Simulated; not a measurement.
# Bands by layer and vacuum level of the (100) face of hcp Tl (10-atom slab), part 2 of 3

How far below the vacuum do the levels of the (100) face of hcp Tl (10-atom slab) lie, and where along the normal do they sit? Spin–orbit coupling is left out of the bands unless a step names it.

DFT, PBEsol, plane-wave PAW, default files, scalar-relativistic.

So far, work function, upper face (eV): step 3 (relaxing the atoms) 3.70.

## Step 4: Layer-resolved bands, DOS and potential

This is the main run. States are solved along the surface zone's path and weighed by where they lie along the normal, since photoemission sees the top layers.

Contents of input.yaml:

```yaml
crystal:
  lattice:
    - [3.456, 0.0, 0.0]
    - [0.0, 5.525, 0.0]
    - [0.0, 0.0, 28.9695964471]
  atoms:
    - { symbol: Tl, position: [0.25, 0.25, 0.7184265304] }
    - { symbol: Tl, position: [0.75, 0.75, 0.6912257467] }
    - { symbol: Tl, position: [0.75, 0.25, 0.6189154232] }
    - { symbol: Tl, position: [0.25, 0.75, 0.586095544] }
    - { symbol: Tl, position: [0.25, 0.25, 0.517219109] }
    - { symbol: Tl, position: [0.75, 0.75, 0.482780891] }
    - { symbol: Tl, position: [0.75, 0.25, 0.413904456] }
    - { symbol: Tl, position: [0.25, 0.75, 0.3810845768] }
    - { symbol: Tl, position: [0.25, 0.25, 0.3087742533] }
    - { symbol: Tl, position: [0.75, 0.75, 0.2815734696] }
kpoints:
  mp_grid: { grid: [12, 8, 1] }
scf:
  occupations: { method: fermi_dirac, width: 0.05 }
  n_extra_bands: 17
hamiltonian:
  xc: pbesol
  pseudopotentials: { kind: paw }
output:
  forces: true
  write_potential: true
  volumetric_format: []
  efg: { contact_densities: true }
  dos:
    projected: true
    de: 0.05
    e_range: [-30, 12]
    method: { smearing: { sigma: 0.15, scheme: gaussian } }
  eigenstates:
    kpoints:
      - [0.5, 0.0, 0.0]
      - [0.46428571, 0.0, 0.0]
      - [0.42857143, 0.0, 0.0]
      - [0.39285714, 0.0, 0.0]
      - [0.35714286, 0.0, 0.0]
      - [0.32142857, 0.0, 0.0]
      # [... 40 more points ...]
      - [0.5, 0.1, 0.0]
      - [0.5, 0.05, 0.0]
    e_range: [-8.0, 4.0]
    unfold:
      supercell_matrix: [[1, 0, 0], [0, 1, 0], [0, 0, 1]]
      layers:
        axis: 3
        edges: [0.143498, 0.344929, 0.436643, 0.563357, 0.65507, 0.856501]
```

On the command line:

```
dft run input.yaml --threads 4 --pin off --max-ram 12288MiB --backend cpu --events-out ev --progress --plain --runs-dir out
```

Numbers of over 12 decimals in the logs are rounded to 6 here.

Log:

```text
[...]
Crystal: 10 atoms, lattice volume = 553.157 Å³
Basis set: ecut = 420 eV, 10817 PW (Γ), exchange–correlation on 48×80×400 points (8 copies of the dense FFT grid, shifted against one another)
Bands: 82, of which v1, the nominal top of the filled ones, is band 65 counted from 1 (64 counted from 0)
Symmetry: 8 space group operations
[...]
k-points: 35 of 96
[...]
SCF iter   1: F=—  HF=-112955.890624 eV  |F-HF|=—  |Δ(HF+E_count)|=         —  Δρ=2.03e-3  dr2=3.83e-2  ethr=1.77e-3  ⟨swp⟩=6.8  Hψ=12402  notcnv=0  defer=92
[...]
SCF iter   7: F=-112955.878741 eV  HF=-112955.878741 eV  |F-HF|=5.14e-8  |Δ(HF+E_count)|=   3.10e-8  Δρ=2.20e-6  dr2=7.86e-8  ethr=7.69e-11  ⟨swp⟩=17.4  Hψ=24327  notcnv=0
SCF 1 converged in 7 iterations: F = -112955.878741 eV  dr2 = 7.86e-8
[...]
SCF converged after 7 iterations
Free energy (F): -112955.878741 eV
[...]
Internal energy: -112955.831354 eV  (E = F + TS)
E sigma→0 (E₀):  -112955.855047 eV
Entropy (-TS):   -0.047387 eV (-4.739 meV/atom)
Fermi energy:    3.543649 eV
[...]
--- Forces (eV/Å), atoms counted from 1 ---
  atom   1  Tl     0.00000000     0.00000000     0.04824139
  atom   2  Tl     0.00000000     0.00000000    -0.02275453
  atom   3  Tl    -0.00000000     0.00000000    -0.08012344
  atom   4  Tl     0.00000000     0.00000000     0.07518848
  atom   5  Tl     0.00000000     0.00000000    -0.05759731
  atom   6  Tl    -0.00000000     0.00000000     0.05759731
  atom   7  Tl     0.00000000     0.00000000    -0.07518848
  atom   8  Tl    -0.00000000     0.00000000     0.08012344
  atom   9  Tl     0.00000000     0.00000000     0.02275453
  atom  10  Tl     0.00000000     0.00000000    -0.04824139
  max |Σ_I F_I| component: 5.36e-29 eV/Å
[...]
atom   1  Tl V_zz =   +17.115427   η = 0.2540   by run symmetry: allowed
            electrostatic potential = -17126.323625 V   contact ρ = 15264640.817648 e/Å³
  atom   2  Tl V_zz =   +13.388617   η = 0.2589   by run symmetry: allowed
            electrostatic potential = -17126.377099 V   contact ρ = 15264581.610846 e/Å³
  atom   3  Tl V_zz =    -5.200422   η = 0.0077   by run symmetry: allowed
            electrostatic potential = -17126.381997 V   contact ρ = 15264552.611711 e/Å³
  atom   4  Tl V_zz =    +1.672722   η = 0.4786   by run symmetry: allowed
            electrostatic potential = -17126.436087 V   contact ρ = 15264582.763302 e/Å³
  atom   5  Tl V_zz =    +0.437502   η = 0.3840   by run symmetry: allowed
            electrostatic potential = -17126.448707 V   contact ρ = 15264580.649073 e/Å³
  atom   6  Tl V_zz =    +0.437502   η = 0.3840   by run symmetry: allowed
            electrostatic potential = -17126.448707 V   contact ρ = 15264580.649073 e/Å³
  atom   7  Tl V_zz =    +1.672722   η = 0.4786   by run symmetry: allowed
            electrostatic potential = -17126.436087 V   contact ρ = 15264582.763302 e/Å³
  atom   8  Tl V_zz =    -5.200422   η = 0.0077   by run symmetry: allowed
            electrostatic potential = -17126.381997 V   contact ρ = 15264552.611711 e/Å³
  atom   9  Tl V_zz =   +13.388617   η = 0.2589   by run symmetry: allowed
            electrostatic potential = -17126.377099 V   contact ρ = 15264581.610846 e/Å³
  atom  10  Tl V_zz =   +17.115427   η = 0.2540   by run symmetry: allowed
            electrostatic potential = -17126.323625 V   contact ρ = 15264640.817648 e/Å³
--- Band table (eV; the first three rows and the last of 35) ---
  k-point 0: bands = [... 61 lower, 1.3011, 2.1222, 2.6613, 2.7618, 3.1387, 4.1216, 4.2817, 4.8565, ... 13 higher]
  k-point 1: bands = [... 61 lower, 2.0280, 2.0931, 2.3736, 2.6768, 3.9349, 4.2483, 4.5618, 5.0896, ... 13 higher]
  k-point 2: bands = [... 61 lower, 2.3140, 3.1511, 3.4757, 3.5547, 3.5717, 4.6104, 5.4889, 5.6252, ... 13 higher]
  k-point 34: bands = [... 61 lower, 1.3535, 1.6214, 1.6214, 1.9347, 1.9347, 2.5594, 2.5594, 2.8201, ... 13 higher]
```

Elapsed: 37 s, on 4 threads of Intel Xeon Platinum 8488C (Sapphire Rapids), shared host; peak memory 2.3 GiB; 2.4 min of CPU time.

This step gave:

* free energy: -112955.8787 eV
* energy at zero smearing: -112955.8550 eV
* smearing term TS: 0.04739 eV
* Fermi energy: 3.544 eV
* share of occupied states in no projected shell: 0.0017 of the occupied states in the window
* DOS at the Fermi level: 5.512 states/eV/cell
* work function, upper face: 3.686 eV
* work function, lower face: 3.686 eV

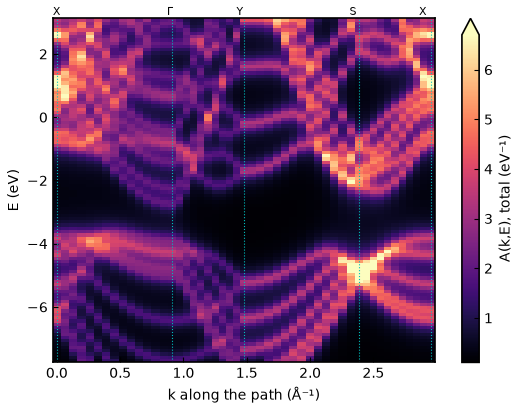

A(k,E), total over k along the path and E. Zero: Fermi level.

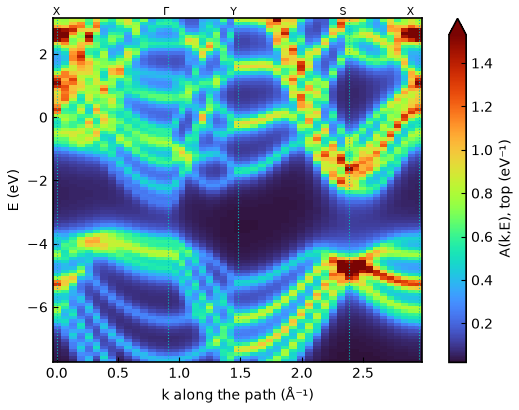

A(k,E), top over k along the path and E. Zero: Fermi level.

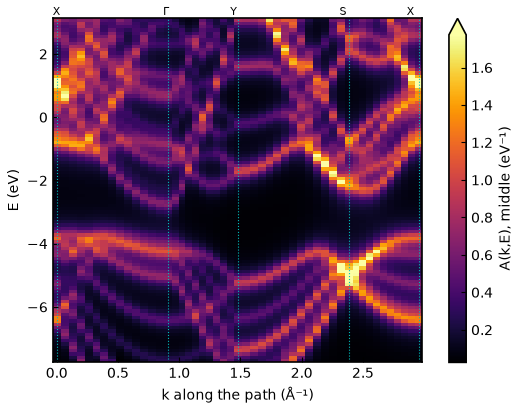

A(k,E), middle over k along the path and E. Zero: Fermi level.

Peaks of A(k,E) at the labelled points: for each region the eleven nearest the zero at most, each over 6 % of that point's highest, and the highest may be left out; weight and spread sum the levels within three half widths or 0.3 eV, so near peaks share levels. Peaks of the spectral function, the first 40 of 95 rows:

```tsv
point	weight on	E (eV)	A (1/eV)	weight near the peak	rms spread of levels (eV)
X	total	-5.28	3.704	2	0
X	total	-4.34	3.849	4	0.264
X	total	-3.82	3.758	4	0.264
X	total	-0.76	4.546	4	0.157
X	total	-0.52	4.7	4	0.157
X	total	0.26	4.843	4	0.185
X	total	0.62	5.463	8	0.349
X	total	1.08	8.868	8	0.244
X	total	2.6	6.971	4	0.022
X	top	-6.06	0.81	0.583	0.155
X	top	-5.28	1.328	0.779	0
X	top	-4.34	0.776	0.62	0.249
X	top	-3.84	0.457	0.62	0.249
X	top	-0.5	0.832	0.59	0.151
X	top	0.24	1.33	0.972	0.172
X	top	0.58	1.012	1.616	0.368
X	top	1.08	1.51	1.328	0.241
X	top	2.6	2.391	1.441	0.021
X	middle	-6.4	1.355	1.019	0.146
X	middle	-5.28	0.653	0.34	0
X	middle	-4.32	0.692	0.991	0.246
X	middle	-3.82	1.177	0.991	0.246
X	middle	-0.78	1.453	1.144	0.15
X	middle	0.62	1.425	2.111	0.328
X	middle	1.08	2.348	2.056	0.238
X	middle	2.6	0.843	0.42	0.018
Γ	total	-4.28	3.702	4	0.32
Γ	total	-2.74	2.053	2	0.25
Γ	total	-2.24	2.088	2	0.25
Γ	total	-1.4	2.206	2	0.27
Γ	total	-0.82	3.613	3	0.206
Γ	total	-0.44	2.487	3	0.206
Γ	total	0.66	3.088	2	0.08
Γ	total	1.3	2.071	2	0.287
Γ	total	2.32	1.975	1	0
Γ	total	3	2.243	2	0.234
Γ	top	-3.92	0.586	0.706	0.206
Γ	top	-2.72	0.253	0.332	0.222
Γ	top	-2.24	0.474	0.332	0.222
Γ	top	-1.42	0.614	0.455	0.253
```

The DOS has structure finer than the step of the table below, so its rows give means over 2 eV, whole bins alone (the curve runs from -13.8 to 3.17 eV). Peaks (eV: height): total -11.5: 124; Tl 5d -11.5: 123; Tl 6p -0.9: 5.91, 0.1: 4.45, 1.5: 5.13, 2.8: 5.16; Tl 6s -4.2: 6.38, 1.5: 1.42.

The DOS by E, zero at the Fermi level; means over each step; values in states/eV/cell:

```tsv
E (eV)	total	Tl 5d	Tl 6p	Tl 6s
-12	47.1	46.6	0.298	0.168
-10	3.44	2.91	0.171	0.361
-8	2.27	0.0654	0.946	1.25
-6	3.78	0.120	1.20	2.45
-4	3.42	0.0660	0.498	2.84
-2	2.29	0.0260	2.01	0.226
0	5.26	0.0626	4.22	0.882
2	5.62	0.0537	4.56	0.815
```

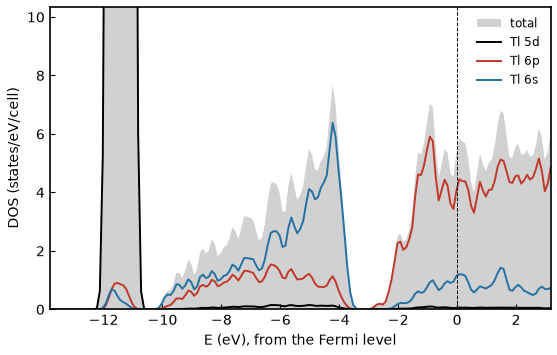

DOS, plotted against E. The peaks of deep states run off the scale.

Sums over each group's atoms; a table of it gives point samples, which can step over narrow peaks. DOS of the group against E, zero at the Fermi level; 7 of 15 lines; values in states/eV:

```tsv
E (eV)	other layers: Tl 5d	middle: Tl 5d	layer 1: Tl 5d	layer 2: Tl 5d	layer 3: Tl 5d	other layers: Tl 6p	other layers: Tl 6s
-13	0	0	0	0	0	0	0
-12	6.35	1.62	1.86	1.19	1.56	0.0355	0.0524
-11	28.0	15.4	3.04	4.88	5.89	0.0872	0.0189
-10	7.3e-4	1.0e-4	1.3e-4	2.5e-4	7.9e-5	0.0239	0.127
-9	0.0122	0.00626	0.00249	0.00254	0.00183	0.264	0.431
-8	0.0300	0.0114	0.00486	0.00502	0.00529	0.441	0.521
-7	0.0511	0.0200	0.00796	0.00979	0.0112	0.631	0.876
-6	0.0624	0.0290	0.00860	0.0109	0.0158	0.622	1.19
-5	0.0707	0.0297	0.0125	0.0126	0.0170	0.600	1.98
-4	0.0336	0.0165	0.00615	0.00547	0.00738	0.297	2.24
-3	0	0	0	0	0	0.00515	0
-2	0.00935	0.00431	0.00219	0.00161	0.00212	1.08	0.0900
-1	0.0452	0.0230	0.00631	0.00737	0.00938	2.79	0.387
0	0.0285	0.0107	0.00470	0.00542	0.00607	2.17	0.533
1	0.0270	0.0126	0.00408	0.00558	0.00646	1.93	0.399
2	0.0287	0.0114	0.00437	0.00482	0.00707	2.29	0.402
3	0.0185	0.00824	0.00280	0.00366	0.00424	2.16	0.347
```

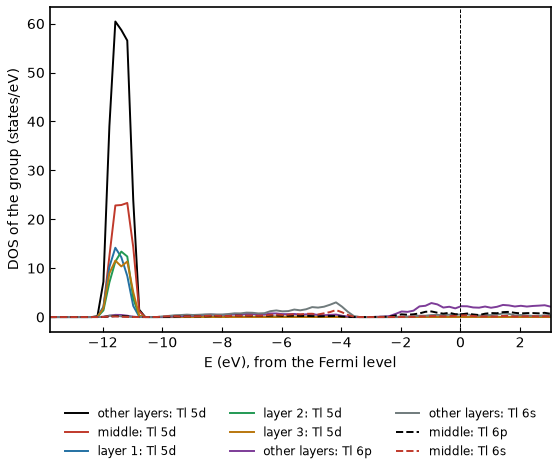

DOS of the group, plotted against E.

This run's widths, added to any smearing of the DOS itself: Gaussian 0.45 eV, Lorentzian 0.2 eV plus 0.08 an eV of depth. The intensity by binding energy, zero at the Fermi level; values in % of the maximum within 13 eV:

```tsv
binding energy (eV)	21.2 eV	100 eV	1253.6 eV	1486.7 eV	8047.8 eV
-1	3.12	0.267	0.293	0.293	0.369
0	46.3	0.497	0.802	0.812	1.72
1	98.6	0.769	1.34	1.36	3.05
2	39.0	0.588	0.822	0.830	1.51
3	8.75	0.620	0.762	0.764	1.18
4	30.0	1.12	1.99	1.99	4.52
5	38.3	1.49	2.39	2.40	5.06
6	36.7	1.78	2.47	2.47	4.48
7	31.0	2.33	2.83	2.83	4.28
8	23.9	3.54	3.92	3.93	5.00
9	15.4	6.70	6.99	7.00	7.74
10	5.97	18.7	19.0	19.0	19.3
11	-	79.8	80.5	80.6	80.6
12	-	65.3	64.7	64.7	64.7
13	-	15.4	15.3	15.3	15.3
```

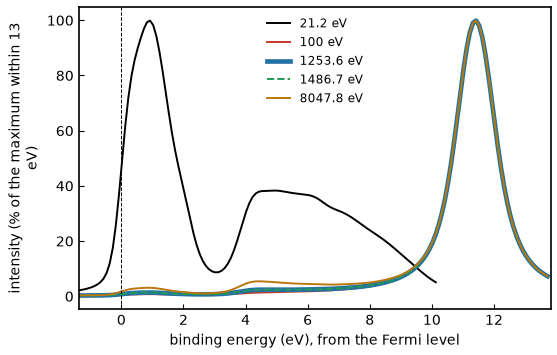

Intensity, plotted against binding energy.

Maxima picked by a test of local sharpness, so broad peaks and shoulders can be missing; peaks within 0.45 eV of a curve's cut are left out. Valence peaks, by row:

```tsv
photon energy (eV)	binding energy (eV)	height (% of the maximum within 13 eV)	main shell	its share (%)
21.2	0.9	100	Tl 6p	95.96
100	11.4	100	Tl 5d	99.97
1254	11.4	100	Tl 5d	99.88
1487	11.4	100	Tl 5d	99.87
8048	11.4	100	Tl 5d	99.61
```

The planar mean, electrostatic potential oscillates, so the rows of the table below give means over windows of 3.04 Å about each position, cut where the curve ends. Its maxima inside the range that stand out by 2 % of the span (Å: eV): 10.0: 0.139, 13.0: -0.325, 15.9: -0.325, 19.0: 0.139. Its minima: 8.5: -10.9, 11.4: -9.63, 14.5: -9.30, 17.5: -9.63, 20.4: -10.9.

From the Fermi level. Table of planar mean, electrostatic potential by z; means over each step:

```tsv
z (Å)	planar mean, electrostatic potential (eV)
1.52	3.69
4.56	3.67
7.60	-3.15
10.64	-5.07
13.68	-5.10
16.72	-5.21
19.76	-5.38
22.80	2.56
25.84	3.68
```

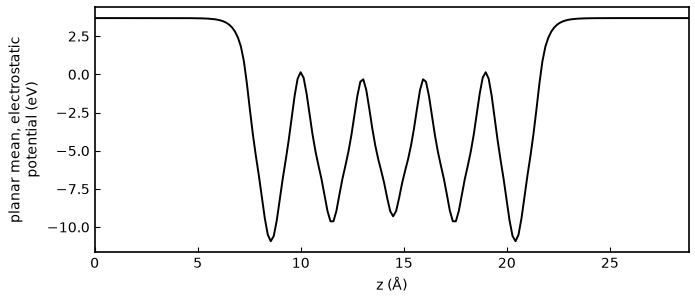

Planar mean, electrostatic potential, plotted against z.

Sums over each group's atoms; left-over states aren't shared out by site. Site centres, by row:

```tsv
group	element	shell	occupied states	centre of occupied part (eV)	centre up to the window's top (eV)
layer 1	Tl	6s	1.623	-5.511	-4.752
layer 1	Tl	6p	1.345	-3.215	-0.3325
layer 1	Tl	5d	9.973	-11.46	-11.44
layer 2	Tl	6s	1.553	-5.541	-4.471
layer 2	Tl	6p	1.47	-3.358	-0.8268
layer 2	Tl	5d	9.969	-11.38	-11.35
layer 3	Tl	6s	1.503	-5.554	-4.327
layer 3	Tl	6p	1.53	-3.768	-1.445
layer 3	Tl	5d	9.963	-11.38	-11.35
middle	Tl	6s	3.056	-5.41	-4.392
middle	Tl	6p	2.987	-3.744	-1.295
middle	Tl	5d	19.93	-11.33	-11.3
other layers	Tl	6s	7.745	-5.492	-4.46
other layers	Tl	6p	7.32	-3.565	-0.9962
other layers	Tl	5d	49.84	-11.38	-11.35
```

Table of broadened DOS, unweighted empty DOS by E, zero at the Fermi level; read off at these points:

```tsv
E (eV)	broadened DOS, unweighted empty DOS (states/eV/cell)
-0.93	6.6e-5
-0.72	0.00258
-0.53	0.0462
-0.33	0.390
-0.12	1.61
-0.03	2.56
0.07	3.53
0.28	4.71
0.47	4.81
0.68	4.77
0.97	5.05
1.18	5.44
1.38	5.94
1.48	6.07
1.57	6.05
1.77	5.74
1.98	5.49
2.17	5.42
2.38	5.40
2.58	5.50
```

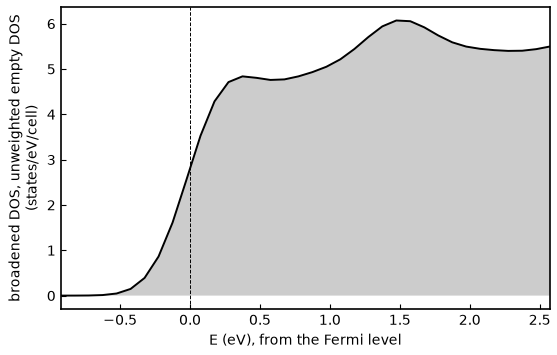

Broadened DOS, unweighted empty DOS, plotted against E.

The spectra weight each projected shell by its atomic cross section (Dirac–Hartree–Slater) and angular factor, for linear light with the analyser at 30° from the polarisation. Broadening, on top of any smearing of the DOS itself: a Gaussian of 0.45 eV and a Lorentzian of 0.2 eV plus 0.08 times the binding energy (full widths), Fermi edge at 300 K. Each atom is damped by exp[−depth/(λ cos θ)], θ = 0° from the normal, λ from the universal curve. Curves are cut 10 eV under the photon energy, above any shell that the free atom's threshold puts out of reach, or at the lower edge of the window: 10.2 eV at 21.2 eV, 13.8 eV at 100 eV, 13.8 eV at 1253.6 eV, 13.8 eV at 1486.7 eV and 13.8 eV at 8047.8 eV. Dipole terms alone, which is rough above 3 keV; no background, satellites or final-state effects.

Share of each shell in the spectrum's area (%), by photon energy:

```tsv
shell	21.2 eV	100 eV	1253.6 eV	1486.7 eV	8047.8 eV
Tl 6s	20.8	0.6	2.3	2.3	7.0
Tl 6p	79.2	0.3	0.9	0.9	2.5
Tl 5d	0.0	99.1	96.8	96.8	90.5
```

Regions along c: top from 19.0 to 24.8 Å, middle from 12.6 to 16.3 Å.

States with weight above 0.08 nearest the zero at X of the zone, within the window kept, -7.9 to 3.1 eV (levels that the program groups as degenerate share a row):

```tsv
E (eV)	weight, total	weight, top	weight, middle
-3.81	2.00	0.21	0.68
-0.80	2.00	0.22	0.74
-0.49	2.00	0.37	0.40
0.23	2.00	0.66	0.35
0.60	2.00	0.31	0.57
1.04	2.00	0.51	0.32
1.08	2.00	0.13	0.88
1.26	2.00	0.38	0.30
2.58	2.00	0.52	0.34
2.62	2.00	0.92	0.08
```

States with weight above 0.08 nearest the zero at Γ of the zone, within the window kept, -7.9 to 3.1 eV (levels that the program groups as degenerate share a row):

```tsv
E (eV)	weight, total	weight, top	weight, middle
-2.74	1.00	0.09	0.38
-2.24	1.00	0.24	0.05
-1.42	1.00	0.31	0.31
-0.88	1.00	0.15	0.28
-0.78	1.00	0.27	0.15
-0.41	1.00	0.25	0.10
0.58	1.00	0.31	0.18
0.74	1.00	0.12	0.30
1.31	1.00	0.19	0.27
2.32	1.00	0.29	0.18
```

States with weight above 0.08 nearest the zero at Y of the zone, within the window kept, -7.9 to 3.1 eV (levels that the program groups as degenerate share a row):

```tsv
E (eV)	weight, total	weight, top	weight, middle
-7.36	2.00	0.57	0.63
-6.36	2.00	0.51	0.26
-5.23	2.00	0.28	0.58
-1.71	2.00	0.34	0.63
-0.21	2.00	0.58	0.25
1.60	2.00	0.58	0.47
3.11	2.00	0.48	0.23
```

States with weight above 0.08 nearest the zero at S of the zone, within the window kept, -7.9 to 3.1 eV (levels that the program groups as degenerate share a row):

```tsv
E (eV)	weight, total	weight, top	weight, middle
-4.86	2.00	0.81	0.05
-4.64	2.00	0.69	0.52
-2.19	2.00	0.48	0.72
-1.92	2.00	0.15	0.41
-1.61	2.00	0.81	0.11
-0.98	2.00	0.19	0.26
-0.72	2.00	0.43	0.79
2.08	2.00	0.46	0.55
2.52	2.00	0.29	0.65
3.15	2.00	0.66	0.13
```

The largest force component on a free atom is 0.080 eV/Å, so the geometry isn't quite at rest for these settings. At the Fermi level the DOS is 5.51 states/eV a cell, and on the broadened curves Tl 6p holds 76 % of the total there.

(Continued in part 3 of 3.)

[Logs are printed without paths, hosts, clocks, repeated set-up lines and the standing remarks that a program may print on its own settings, such as how far it seeks lower states.]

[Hosts, paths, dates, database ids (printed as entryN), source tags and the programs' standing remarks are cut or masked in the printed files.]

[Maps of the electrostatic potential energy from the program leave out the sawtooth potential of an applied field or a dipole correction, so their vacuum need not be flat; work functions include it.]
